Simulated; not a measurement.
# CH7BN2: one molecule under many settings, part 2 of 2

Gaussian basis; the settings change from run to run.

### 9 rPW86-PBE/x2c-TZVPPall

This run has charge -1, multiplicity 2, density fitting with def2-universal-jkfit.

in.yaml reads:

```yaml
crystal:
  periodic: [false, false, false]
  atoms:
    - {symbol: B, position_ang: [-1.083212, 0.580738, 0.149895]}
    - {symbol: C, position_ang: [0.440969, 0.326478, -0.098620]}
    - {symbol: N, position_ang: [-0.224912, -0.445841, 1.030120]}
    - {symbol: N, position_ang: [0.896506, -0.528338, -1.130943]}
    - {symbol: H, position_ang: [-1.866350, 0.025997, -0.571252]}
    - {symbol: H, position_ang: [-1.419042, 1.556601, 0.759960]}
    - {symbol: H, position_ang: [1.181634, 1.003902, 0.321466]}
    - {symbol: H, position_ang: [-0.277393, -1.434361, 0.830673]}
    - {symbol: H, position_ang: [0.054138, -0.235944, 1.976330]}
    - {symbol: H, position_ang: [1.899204, -0.577802, -1.228212]}
    - {symbol: H, position_ang: [0.463858, -0.328528, -2.018817]}
basis:
  gaussian: {orbitals: x2c-TZVPPall, fitting: {mean_field: def2-universal-jkfit}}
total_charge: -1
magnetization: {spin_polarized: true, initial_magnetization: 1}
hamiltonian: {xc: {name: rPW86-PBE}}
output: {forces: true}
```

Command:

```console
> dft run in.yaml --threads 2 --pin off --events-out ev --progress --plain --max-ram 4352MiB
```

Output, cut to the lines that bear on the results:

```text
Functional definition: rPW86-PBE
  name "rPW86-PBE"
  cite "Murray, Lee & Langreth, J. Chem. Theory Comput. 5, 2754 (2009) doi:10.1021/ct900365q"
  cite "Perdew, Burke & Ernzerhof, Phys. Rev. Lett. 77, 3865 (1996) doi:10.1103/PhysRevLett.77.3865"
  parent pbe
[...]
430 factors; integrals over basis functions are off by at most 9.4e-1 eV
[...]
mean field -4820.24829703 eV, -177.1408576343 hartree, gradient 4.3e-5 eV, S^2 0.750862; 7 other end points of the search recorded, 0 dependent functions left out
[...]
reference -4820.24842349 eV, -177.1408622815 hartree; 17, 16 occupied and 205, 206 virtual orbitals, 430 factors
Total energy: -4820.24842349 eV, -177.1408622815 hartree
Relativity: scalar
Atom 0 at    -1.083212     0.580738     0.149895 Å, force    -0.062629    -0.087083    -0.004893 eV/Å
Atom 1 at     0.440969     0.326478    -0.098620 Å, force    -0.408915     0.132555    -0.030955 eV/Å
Atom 2 at    -0.224912    -0.445841     1.030120 Å, force    -0.582714     0.215499    -0.996588 eV/Å
Atom 3 at     0.896506    -0.528338    -1.130943 Å, force    -0.571060    -0.516218     0.022258 eV/Å
Atom 4 at    -1.866350     0.025997    -0.571252 Å, force    -0.215390     0.089365    -0.167119 eV/Å
Atom 5 at    -1.419042     1.556601     0.759960 Å, force    -0.114608     0.148935     0.095308 eV/Å
Atom 6 at     1.181634     1.003902     0.321466 Å, force     0.222902     0.049973     0.157424 eV/Å
Atom 7 at    -0.277393    -1.434361     0.830673 Å, force     0.034591    -0.516304    -0.067443 eV/Å
Atom 8 at     0.054138    -0.235944     1.976330 Å, force     0.619425     0.304530     1.684730 eV/Å
Atom 9 at     1.899204    -0.577802    -1.228212 Å, force     1.196076     0.012646    -0.126412 eV/Å
Atom 10 at     0.463858    -0.328528    -2.018817 Å, force    -0.117679     0.166102    -0.566310 eV/Å
Dipole moment:     0.085173    -0.246195    -0.423720 e Å
```

Run time: 19 s. Hardware: 2 threads of Arm Neoverse V1, shared host; peak memory 0.5 GiB.

Largest force 1.821 eV/Å, ⟨S²⟩ 0.751.

### 10 revPBE0/def2-SVPD

This run has the search for lower states set to off.

in.yaml: that of step 9 with these lines changed.

```diff
@@ -15,6 +15,5 @@
 basis:
-  gaussian: {orbitals: x2c-TZVPPall, fitting: {mean_field: def2-universal-jkfit}}
-total_charge: -1
-magnetization: {spin_polarized: true, initial_magnetization: 1}
-hamiltonian: {xc: {name: rPW86-PBE}}
+  gaussian: {orbitals: def2-SVPD}
+hamiltonian: {xc: {name: revPBE0}}
+scf: {lower_state_search: off}
 output: {forces: true}
```

Launched as before.

Output, cut to the lines that bear on the results:

```text
Functional definition: revPBE0
  name "revPBE0"
  cite "Zhang & Yang, Phys. Rev. Lett. 80, 890 (1998) doi:10.1103/PhysRevLett.80.890"
  cite "Adamo & Barone, J. Chem. Phys. 110, 6158 (1999) doi:10.1063/1.478522"
  cite "Perdew, Burke & Ernzerhof, Phys. Rev. Lett. 77, 3865 (1996) doi:10.1103/PhysRevLett.77.3865"
[...]
1126 factors; their error is unknown
[...]
mean field -4801.98364308 eV, -176.4696439817 hartree, gradient 2.3e-6 eV, S^2 0.000000; 0 other end points of the search recorded, 0 dependent functions left out
[...]
reference -4801.98368090 eV, -176.4696453718 hartree; 16, 16 occupied and 120, 120 virtual orbitals, 1126 factors
Total energy: -4801.98368090 eV, -176.4696453718 hartree
Atom 0 at    -1.083212     0.580738     0.149895 Å, force    -0.057142     0.052614    -0.013400 eV/Å
[...]
Atom 2 at    -0.224912    -0.445841     1.030120 Å, force     0.021063     0.044727    -0.022066 eV/Å
Atom 3 at     0.896506    -0.528338    -1.130943 Å, force     0.021107    -0.021631     0.004009 eV/Å
Atom 4 at    -1.866350     0.025997    -0.571252 Å, force    -0.169016    -0.107941    -0.139770 eV/Å
Atom 5 at    -1.419042     1.556601     0.759960 Å, force    -0.075349     0.197862     0.128660 eV/Å
Atom 6 at     1.181634     1.003902     0.321466 Å, force     0.181028     0.181225     0.097198 eV/Å
Atom 7 at    -0.277393    -1.434361     0.830673 Å, force    -0.030008    -0.182542     0.007517 eV/Å
Atom 8 at     0.054138    -0.235944     1.976330 Å, force     0.030760     0.019048     0.191993 eV/Å
Atom 9 at     1.899204    -0.577802    -1.228212 Å, force     0.167813    -0.045953    -0.052451 eV/Å
Atom 10 at     0.463858    -0.328528    -2.018817 Å, force    -0.055260    -0.013159    -0.194581 eV/Å
Dipole moment:     0.592117    -0.287972     0.218892 e Å
Checks for a lower state left out: stability, starts, cluster_reference, orbital_swaps, neighbouring_geometries, increment
```

It took 2.1 s on 2 threads of Arm Neoverse V1, shared host; peak memory 0.25 GiB.

Largest force 0.274 eV/Å, dipole 3.33 D.

### 11 All runs side by side

```csv
level,charge,multiplicity,geometry,functions,energy (eV),time
wPBEh/def2-TZVPD,1,2,relaxed,211,-4794.394,13 s
BHLYP/STO-3G,0,1,shaken,27,-4740.714,1 s
PBE0/STO-3G,0,1,relaxed,27,-4740.837,0.75 s
revPBE0/cc-pVTZ-DK,0,1,scaled,218,-4808.477,7 s
r2SCAN50/pcseg-2,-1,2,shaken,218,-4799.819,40 s
B3LYP/def2-TZVP,0,3,relaxed,166,-4803.324,20 s
r2SCAN0/cc-pVDZ,0,1,shaken,91,-4803.539,2.5 s
rPW86-PBE/x2c-TZVPPall,-1,2,relaxed,222,-4820.248,19 s
revPBE0/def2-SVPD,0,1,relaxed,136,-4801.984,2.1 s
```

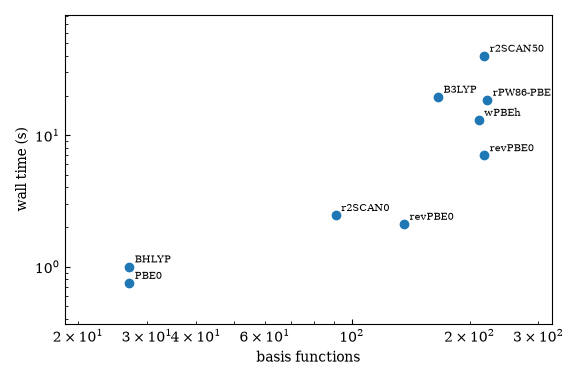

Wall time against the number of basis functions (shared host).

### 12 Outcome

The summary covers parts 1 to 2.

```
                                         quantity                   value
                                             runs                       9
                                         quickest     PBE0/STO-3G, 0.75 s
                                          slowest  r2SCAN50/pcseg-2, 40 s
spread of total energies, same state and geometry                 61.1 eV
                  dipole, same state and geometry          3.33 to 3.54 D
```

**Reading.** Run time spans a factor of 53, from PBE0/STO-3G to r2SCAN50/pcseg-2. The jobs differ in tasks and options as well as level. The totals spread over 61 eV; they can't be compared across methods or bases. At the PBE0-D4/def2-TZVP geometry and in the same state, runs without warnings or point charges leave forces up to 1.87 eV/Å (PBE0/STO-3G), against 23.2 eV/Å where the atoms were moved.
